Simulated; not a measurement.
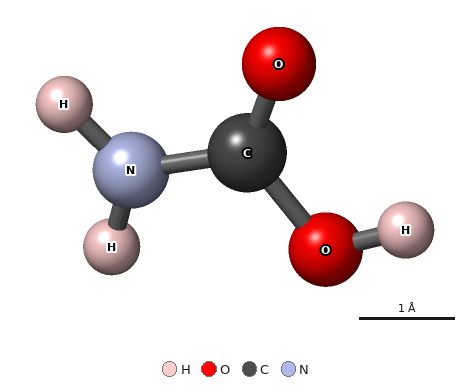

The structure as given in the input (ball-and-stick view, seen at a tilt).

# Run report: CH3NO2, single-point calculation

CH3NO2, computed with RHF-MP2, frozen core/def2-QZVPP.

The geometry comes from this level: PBE0-D4/def2-TZVP.

**Log**
```
Functional definition: HF
  name "HF"
  cite "Fock, Z. Phys. 61, 126 (1930) doi:10.1007/BF01340294"
  parent pbe
  exchange = exact_x
  correlation = 0
1976 factors; integrals over basis functions are off by at most 8.0e-4 eV
mean field evaluation 1: about -6634.1774 eV, gradient 4.8e1 eV
mean field evaluation 2: about -6634.1784 eV, gradient 4.8e1 eV
mean field evaluation 4: about -6638.1134 eV, gradient 4.1e0 eV
mean field evaluation 8: about -6638.1611 eV, gradient 3.7e-1 eV
mean field -6638.16213347 eV, -243.9479588971 hartree, gradient 1.7e-6 eV, S^2 0.000000; 0 other end points of the search recorded, 0 dependent functions left out
4 core orbitals not correlated: weight in the atoms' cores, before any rotation towards them, 1.000 or more for the frozen orbitals, at most 0.000 for the correlated occupied ones
reference -6638.16213347 eV, -243.9479588971 hartree; 12, 12 occupied and 302, 302 virtual orbitals, 1976 factors
second order -24.33777209 eV of doubles, -0.00000000 eV of singles
Total energy: -6662.49990556 eV, -244.8423555247 hartree
```

This output came from the following input.

**Input file**
```yaml
crystal:
  periodic: [false, false, false]
  atoms:
    - {symbol: H, position_ang: [-0.222274, 0.143194, -1.545848]}
    - {symbol: O, position_ang: [-0.295552, -0.612349, -0.950963]}
    - {symbol: C, position_ang: [0.014266, -0.138250, 0.276594]}
    - {symbol: N, position_ang: [-0.055810, -1.118664, 1.200366]}
    - {symbol: O, position_ang: [0.310028, 1.011073, 0.489850]}
    - {symbol: H, position_ang: [0.153163, -0.889371, 2.152648]}
    - {symbol: H, position_ang: [-0.309781, -2.054077, 0.946088]}
basis:
  gaussian: {orbitals: "def2-QZVPP.json"}
correlation: {method: mp2}
```

Run as:
```bash
dft run in.yaml --threads 4 --pin off --events-out ev --progress --plain --max-ram 9574MiB
```

**Results in brief**

- outcome: converged
- total energy: −6662.4999 eV
- mean-field energy: −6638.1621 eV
- SCF solution under orbital rotations: stable
- hardware: 4 threads of Arm Neoverse V1, 23 GiB of memory available, shared host
- wall time: 7 s (CPU time 26 s)
- peak memory: 1.1 GiB
